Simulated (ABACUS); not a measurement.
**Run report: SiC, band-structure run**

The run: band-structure run of SiC (2 atoms in the cell). Method and program: Kohn-Sham DFT of a periodic cell, SCAN, SG15 ONCV 1.2 PBE, no spin polarisation (ABACUS 3.10.1).

The structure derives from an entry of the Crystallography Open Database. It belongs to a series of runs on one base structure; here: bands on the converged density.

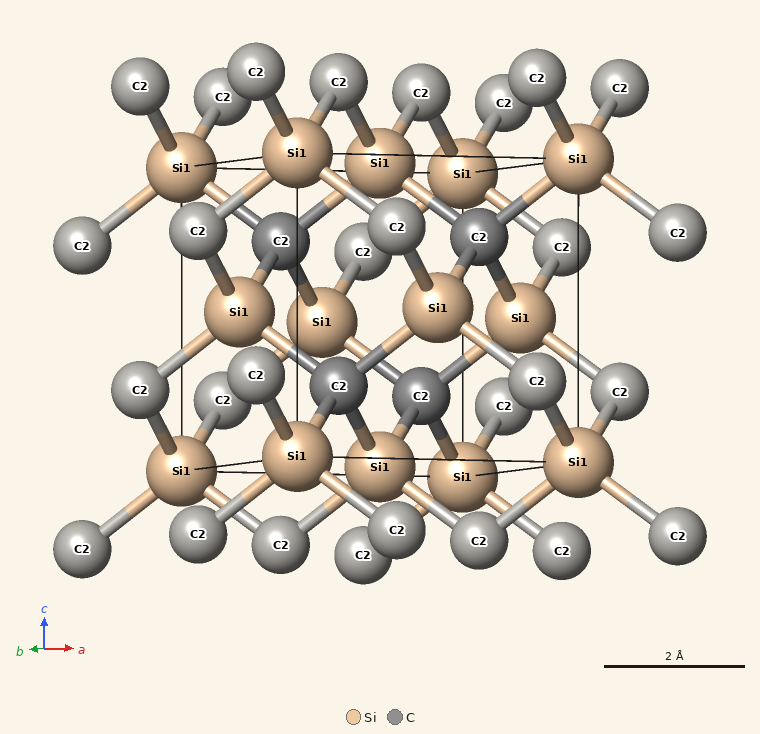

**Figure 1.** The input geometry (ball-and-stick view of the cell 4 times as large as that of the calculation, set on its symmetry axes, seen at an oblique angle; neighbours outside the cell are drawn fainter; atoms are numbered from 1 in the order of the input). Near neighbours in the crystal (not all of them lie inside the picture): Si has 4 C at 1.89 Å; C has 4 Si at 1.89 Å.

### Input
```
INPUT_PARAMETERS
suffix              SiC
calculation         nscf
basis_type          lcao
pseudo_dir          ./
orbital_dir         ./
symmetry            -1
dft_functional      scan
ecutwfc             100.0
pseudo_rcut         10
nspin               1
nbands              14
ks_solver           genelpa
smearing_method     fd
smearing_sigma      0.00367493
scf_thr             1e-07
scf_nmax            100
mixing_type         broyden
mixing_beta         0.7
mixing_tau          1
init_chg            file
out_band            1
```

### File STRU
```
ATOMIC_SPECIES
Si 28.0850 Si_ONCV_PBE-1.2.upf
C 12.0110 C_ONCV_PBE-1.2.upf

NUMERICAL_ORBITAL
Si_confined-atom_7au_2s2p1d.orb
C_confined-atom_6au_2s2p1d.orb

LATTICE_CONSTANT
1.8897261246

LATTICE_VECTORS
0.0000000000 2.1790000000 2.1790000000
2.1790000000 0.0000000000 2.1790000000
2.1790000000 2.1790000000 0.0000000000

ATOMIC_POSITIONS
Direct

Si
0.0
1
0.0000000000 0.0000000000 0.0000000000 1 1 1

C
0.0
1
0.7500000000 0.7500000000 0.7500000000 1 1 1
```

### File KPT
```
K_POINTS
12
Line
0.00000000 0.00000000 0.00000000 10 // G
0.50000000 0.00000000 0.50000000 10 // X
0.50000000 0.25000000 0.75000000 10 // W
0.37500000 0.37500000 0.75000000 10 // K
0.00000000 0.00000000 0.00000000 10 // G
0.50000000 0.50000000 0.50000000 10 // L
0.62500000 0.25000000 0.62500000 10 // U
0.50000000 0.25000000 0.75000000 10 // W
0.50000000 0.50000000 0.50000000 10 // L
0.37500000 0.37500000 0.75000000 1 // K
0.62500000 0.25000000 0.62500000 10 // U
0.50000000 0.00000000 0.50000000 1 // X
```

Run on 4 threads of Intel Xeon (Sapphire Rapids), 16 GiB of memory available, shared host.

Launched with:
```bash
OMP_NUM_THREADS=1 mpirun -np 4 abacus > log
```

### The program's output
```
ABACUS v3.10.1

               Atomic-orbital Based Ab-initio Computation at UStc

 ------------------------------------------------------------------------------------

 READING GENERAL INFORMATION
                           global_out_dir = OUT.SiC/
                           global_in_card = INPUT
                               pseudo_dir = ./
                              orbital_dir = ./
                                    DSIZE = 4
                                    GSIZE = 1

 READING UNITCELL INFORMATION
                                    ntype = 2
                  lattice constant (Bohr) = 1.88973
              lattice constant (Angstrom) = 1

 READING ATOM TYPE 1
                               atom label = Si
                      L=0, number of zeta = 2
                      L=1, number of zeta = 2
                      L=2, number of zeta = 1
             number of atom for this type = 1

 READING ATOM TYPE 2
                               atom label = C
                      L=0, number of zeta = 2
                      L=1, number of zeta = 2
                      L=2, number of zeta = 1
             number of atom for this type = 1

                        TOTAL ATOM NUMBER = 2
DIRECT COORDINATES
    atom                   x                   y                   z     mag                  vx                  vy                  vz
taud_Si1            0.0000000000        0.0000000000        0.0000000000  0.0000        0.0000000000        0.0000000000        0.0000000000
taud_C1            0.7500000000        0.7500000000        0.7500000000  0.0000        0.0000000000        0.0000000000        0.0000000000

                          Volume (Bohr^3) = 139.636
                             Volume (A^3) = 20.6919

 Lattice vectors: (Cartesian coordinate: in unit of a_0)
                   +0              +2.179              +2.179
               +2.179                  +0              +2.179
               +2.179              +2.179                  +0
 Reciprocal vectors: (Cartesian coordinate: in unit of 2 pi/a_0)
            -0.229463           +0.229463           +0.229463
            +0.229463           -0.229463           +0.229463
            +0.229463           +0.229463           -0.229463
 The esolver type has been set to : ksdft_lcao

                PAO radial cut off (Bohr) = 10

 Read in pseudopotential file is Si_ONCV_PBE-1.2.upf
                     pseudopotential type = NC
          exchange-correlation functional = PBE
                 nonlocal core correction = 0
                        valence electrons = 4
                                     lmax = 1
                           number of zeta = 0
                     number of projectors = 4
                           L of projector = 0
                           L of projector = 0
                           L of projector = 1
                           L of projector = 1
 XC functional updated to : scan
          exchange-correlation functional = SCAN
                PAO radial cut off (Bohr) = 10

 Read in pseudopotential file is C_ONCV_PBE-1.2.upf
                     pseudopotential type = NC
          exchange-correlation functional = PBE
                 nonlocal core correction = 0
                        valence electrons = 4
                                     lmax = 1
                           number of zeta = 0
                     number of projectors = 4
                           L of projector = 0
                           L of projector = 0
                           L of projector = 1
                           L of projector = 1
 XC functional updated to : scan
          exchange-correlation functional = SCAN
     initial pseudo atomic orbital number = 0

 SETUP THE ELECTRONS NUMBER
            electron number of element Si = 4
      total electron number of element Si = 4
             electron number of element C = 4
       total electron number of element C = 4
            AUTOSET number of electrons:  = 8
                           occupied bands = 4
                                   NLOCAL = 26
                                   NBANDS = 14
                                   NBANDS = 14
                                   NLOCAL = 26

 SETUP THE PLANE WAVE BASIS
 energy cutoff for charge/potential (unit:Ry) = 400
            fft grid for charge/potential = [ 40, 40, 40 ]
                        fft grid division = [ 5, 5, 5 ]
        big fft grid for charge/potential = [ 8, 8, 8 ]
                                     nbxx = 128
                                     nrxx = 16000

 SETUP PLANE WAVES FOR CHARGE/POTENTIAL
                    number of plane waves = 18883
                         number of sticks = 931

 PARALLEL PW FOR CHARGE/POTENTIAL
     PROC   COLUMNS(POT)             PW
        1            233           4721
        2            232           4721
        3            233           4721
        4            233           4720
 --------------- sum -------------------
        4            931          18883
                            number of |g| = 230
                                  max |g| = 36.0149
                                  min |g| = 0.15796

----------- Double Check Mixing Parameters Begin ------------
mixing_type: broyden
mixing_beta: 0.7
mixing_gg0: 1
mixing_gg0_min: 0.1
mixing_ndim: 8
----------- Double Check Mixing Parameters End ------------

 SETUP K-POINTS
                                    nspin = 1
                                   nkstot = 102
K-POINTS DIRECT COORDINATES
 KPOINTS    DIRECT_X    DIRECT_Y    DIRECT_Z  WEIGHT
       1  0.00000000  0.00000000  0.00000000  1.0000
       2  0.05000000  0.00000000  0.05000000  1.0000
       3  0.10000000  0.00000000  0.10000000  1.0000
       4  0.15000000  0.00000000  0.15000000  1.0000
       5  0.20000000  0.00000000  0.20000000  1.0000
       6  0.25000000  0.00000000  0.25000000  1.0000
       7  0.30000000  0.00000000  0.30000000  1.0000
       8  0.35000000  0.00000000  0.35000000  1.0000
       9  0.40000000  0.00000000  0.40000000  1.0000
      10  0.45000000  0.00000000  0.45000000  1.0000
      11  0.50000000  0.00000000  0.50000000  1.0000
      12  0.50000000  0.02500000  0.52500000  1.0000
      13  0.50000000  0.05000000  0.55000000  1.0000
      14  0.50000000  0.07500000  0.57500000  1.0000
      15  0.50000000  0.10000000  0.60000000  1.0000
      16  0.50000000  0.12500000  0.62500000  1.0000
      17  0.50000000  0.15000000  0.65000000  1.0000
      18  0.50000000  0.17500000  0.67500000  1.0000
      19  0.50000000  0.20000000  0.70000000  1.0000
      20  0.50000000  0.22500000  0.72500000  1.0000
      21  0.50000000  0.25000000  0.75000000  1.0000
      22  0.48750000  0.26250000  0.75000000  1.0000
      23  0.47500000  0.27500000  0.75000000  1.0000
      24  0.46250000  0.28750000  0.75000000  1.0000
      25  0.45000000  0.30000000  0.75000000  1.0000
      26  0.43750000  0.31250000  0.75000000  1.0000
      27  0.42500000  0.32500000  0.75000000  1.0000
      28  0.41250000  0.33750000  0.75000000  1.0000
      29  0.40000000  0.35000000  0.75000000  1.0000
      30  0.38750000  0.36250000  0.75000000  1.0000
[... 72 further k points ...]

           k-point number in this process = 102
       minimum distributed K point number = 102

[... K-POINTS CARTESIAN COORDINATES: 102 rows ...]

[... K-POINTS DIRECT COORDINATES: 102 rows ...]

 SETUP PLANE WAVES FOR WAVE FUNCTIONS
     energy cutoff for wavefunc (unit:Ry) = 100
              fft grid for wave functions = [ 40, 40, 40 ]
                    number of plane waves = 2975
                         number of sticks = 271

 PARALLEL PW FOR WAVE FUNCTIONS
     PROC   COLUMNS(POT)             PW
        1             67            744
        2             67            744
        3             69            744
        4             68            743
 --------------- sum -------------------
        4            271           2975

 SET NONLOCAL PSEUDOPOTENTIAL PROJECTORS
 SET NONLOCAL PSEUDOPOTENTIAL PROJECTORS
 max number of nonlocal projetors among all species is 4

 -------------------------------------------
 NONSELF-CONSISTENT
 -------------------------------------------

 SETUP SEARCHING RADIUS FOR PROGRAM TO SEARCH ADJACENT ATOMS
                  longest orb rcut (Bohr) = 7
   longest nonlocal projector rcut (Bohr) = 3.64
                     search radius (Bohr) = 21.3
              searching radius is (Bohr)) = 21.3
         searching radius unit is (Bohr)) = 1.89
                         PeriodicBoundary = 1
                        Radius(unit:lat0) = 11.3
                                   glayer = [ 6, 6, 6 ]
                             glayer_minus = [ 5, 5, 5 ]

Find the coordinate range of the input atom(unit:lat0).
                                  min_tau = [ -21.8, -21.8, -21.8 ]
                                  max_tau = [ 25.1, 25.1, 25.1 ]
                                BoxNumber = [ 11, 11, 11 ]

 SETUP EXTENDED REAL SPACE GRID FOR GRID INTEGRATION
                          real space grid = [ 40, 40, 40 ]
                 big cell numbers in grid = [ 8, 8, 8 ]
             meshcell numbers in big cell = [ 5, 5, 5 ]
                        extended fft grid = [ 12, 12, 12 ]
                dimension of extened grid = [ 33, 33, 33 ]
                            UnitCellTotal = 125
              Atom number in sub-FFT-grid = 2
    Local orbitals number in sub-FFT-grid = 26
                                ParaV.nnr = 34629
                                 init_chg = file
 try to read charge from file
 Read in the charge density: OUT.SiC//SiC-CHARGE-DENSITY.restart
 try to read kinetic energy density from file
 Read in the kinetic energy density: OUT.SiC//SiC-TAU-DENSITY.restart

 LCAO ALGORITHM --------------- ION=   1  ELEC=   1--------------------------------
[... levels at 102 k points of this process ...]

 Density error is 0.00000000000
----------------------------------------------------------
     Energy           Rydberg                 eV
----------------------------------------------------------
 E_KohnSham     -19.3179474721       -262.8341592853
 E_KS(sigma->0) -19.3179474718       -262.8341592811
 E_Harris       -19.3179474721       -262.8341592853
 E_band         1.8052372443         24.5615127642
 E_one_elec     5.3566440282         72.8808809418
 E_Hartree      2.3360452101         31.7835256435
 E_xc           -6.0794149404        -82.7146836951
 E_Ewald        -20.9312217695       -284.7838821670
 E_entropy(-TS) -0.0000000006        -0.0000000085
 E_descf        0.0000000000         0.0000000000
 E_exx          0.0000000000         0.0000000000
 E_Fermi        0.7542788301         10.2624899707
----------------------------------------------------------

 charge density convergence is achieved
 final etot is -262.83415929 eV
 EFERMI = 10.262489971 eV

 STATE ENERGY(eV) AND OCCUPATIONS    NSPIN == 1
 1/102 kpoint (Cartesian) = 0.0000 0.0000 0.0000 (600 pws)
       1       -6.89345      0.0196078
       2        9.39041      0.0196078
       3        9.39041      0.0196078
       4        9.39041      0.0196078
       5        16.8610    9.51647e-60
       6        17.1555    2.63451e-62
       7        17.1555    2.63451e-62
       8        17.1555    2.63451e-62
       9        24.8021        0.00000
      10        24.8021        0.00000
      11        27.7090        0.00000
      12        30.1040        0.00000
      13        30.1040        0.00000
      14        30.1040        0.00000

 2/102 kpoint (Cartesian) = 0.0000 0.022946 0.0000 (597 pws)
       1       -6.82840      0.0196078
       2        9.17256      0.0196078
       3        9.25319      0.0196078
       4        9.25319      0.0196078
       5        16.9329    2.26038e-60
       6        17.1106    6.45733e-62
       7        17.3609    4.32543e-64
       8        17.3609    4.32543e-64
       9        24.0843        0.00000
      10        24.8800        0.00000
      11        27.9581        0.00000
      12        30.1959        0.00000
      13        30.1959        0.00000
      14        30.9069        0.00000

 3/102 kpoint (Cartesian) = 0.0000 0.045893 0.0000 (598 pws)
       1       -6.63248      0.0196078
       2        8.59198      0.0196078
       3        8.88826      0.0196078
       4        8.88826      0.0196078
       5        16.4370    4.58900e-56
       6        17.6103    2.95363e-66
       7        17.9271    5.23074e-69
       8        17.9271    5.23074e-69
       9        22.6638        0.00000
      10        25.1136        0.00000
      11        28.7187        0.00000
      12        30.4953        0.00000
      13        30.4953        0.00000
      14        32.5356        0.00000

 4/102 kpoint (Cartesian) = 0.0000 0.068839 0.0000 (598 pws)
       1       -6.30491      0.0196078
       2        7.78208      0.0196078
       3        8.39405      0.0196078
       4        8.39405      0.0196078
       5        15.7035    1.07653e-49
       6        17.9956    1.32978e-69
       7        18.7460    4.03399e-76
       8        18.7460    4.03399e-76
       9        21.4899        0.00000
      10        25.5015        0.00000
      11        29.8610        0.00000
      12        31.0425        0.00000
      13        31.0425        0.00000
      14        34.1583        0.00000

 5/102 kpoint (Cartesian) = 0.0000 0.091785 0.0000 (594 pws)
       1       -5.84749      0.0196078
       2        6.83755      0.0196078
       3        7.86031      0.0196078
       4        7.86031      0.0196078
       5        14.8370    3.62298e-42
       6        17.5310    1.44208e-65
       7        19.7140    1.57644e-84
       8        19.7140    1.57644e-84
       9        21.4160        0.00000
      10        26.0415        0.00000
      11        31.1984        0.00000
      12        31.8458        0.00000
      13        31.8458        0.00000
      14        35.3830        0.00000

 6/102 kpoint (Cartesian) = 0.0000 0.11473 0.0000 (592 pws)
       1       -5.26644      0.0196078
       2        5.80959      0.0196078
       3        7.34838      0.0196078
       4        7.34838      0.0196078
       5        13.9023    4.75373e-34
       6        16.5252    7.86107e-57
       7        20.7522        0.00000
       8        20.7522        0.00000
       9        22.2129        0.00000
      10        26.7290        0.00000
      11        32.4793        0.00000
      12        32.8372        0.00000
      13        32.8372        0.00000
      14        36.3689        0.00000

[... levels at 96 further k points ...]

 --------------------------------------------
 !FINAL_ETOT_IS -262.8341592853227 eV
 --------------------------------------------

 Output bands in file: OUT.SiC/BANDS_1.dat
```

### Standard output
```
ABACUS v3.10.1

               Atomic-orbital Based Ab-initio Computation at UStc

 dft_functional readin is: scan
 dft_functional in pseudopot file is: PBE
 Please make sure this is what you need
 dft_functional readin is: scan
 dft_functional in pseudopot file is: PBE
 Please make sure this is what you need
 UNIFORM GRID DIM        : 40 * 40 * 40
 UNIFORM GRID DIM(BIG)   : 8 * 8 * 8
 ---------------------------------------------------------
 ---------------------------------------------------------
 SPIN    KPOINTS         PROCESSORS  THREADS     NBASE
 1       102             4           4           26
 ---------------------------------------------------------
 Use Systematically Improvable Atomic bases
 ---------------------------------------------------------
 ELEMENT ORBITALS        NBASE       NATOM       XC
 Si      2s2p1d-7au      13          1
 C       2s2p1d-6au      13          1
 ---------------------------------------------------------
 Initial plane wave basis and FFT box
 ---------------------------------------------------------
 -------------------------------------------
 NONSELF-CONSISTENT :
 -------------------------------------------
 START CHARGE      : file
 ITER       ETOT/eV          EDIFF/eV         DRHO         DKIN     TIME/s
 GE1     -2.62834159e+02   0.00000000e+00   0.0000e+00   0.0000e+00   0.60
```

### Summary

```tsv
quantity	value
outcome	converged
space group (tolerance 0.01 Å)	F-43m (216)
electrons treated	8
Fermi energy of the self-consistent step	10.358 eV
gap on the band path	1.68 eV
wall time	0.98 s (CPU time 3.7 s)
peak memory	0.36 GiB
```

### Remarks

Points of doubt noted for this run: home made orbitals.
